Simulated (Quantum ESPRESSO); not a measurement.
# ZrO₂: zone-centre modes as displacements

ZrO₂, cubic, space group Fm3̄m (No. 225). Drawn is one of the zone-centre modes. The arrows give direction and relative size of each atom's displacement. Modes computed with LDA in Quantum ESPRESSO (a plane-wave cutoff of 1252 eV and 8 × 8 × 8 k-points), at the computed lattice constants.

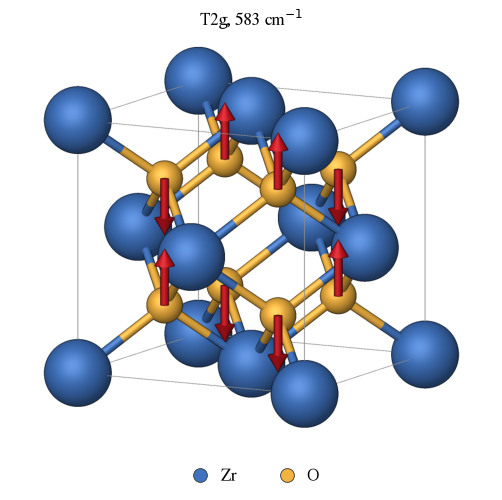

The T2g mode at 583 cm⁻¹ is threefold, so the motion can also point elsewhere; in it only O atoms move. It absorbs no infrared light.

Pure ZrO₂ takes this form only at high temperature.

Wall times in the study that this comes from, which may hold more runs than are used here (LDA, ZrO2, 3 atoms, k-mesh 8×8×8, cutoff 92 Ry), on shared hosts:

| program | run | hardware | wall time |
| --- | --- | --- | --- |
| Quantum ESPRESSO's pw.x | SCF | 4 MPI ranks of Arm Neoverse V1 | 13 s |
| Quantum ESPRESSO's ph.x | phonons by linear response | 4 MPI ranks of Arm Neoverse V1 | 4.8 min |
| Quantum ESPRESSO's dynmat.x | zone-centre modes, IR and Raman | 1 thread of Arm Neoverse V1 | 0.47 s |

Each time is that of one step. Some steps read the files of earlier runs, which need not all be listed here.

[This study's Quantum ESPRESSO runs used version 7.5.]
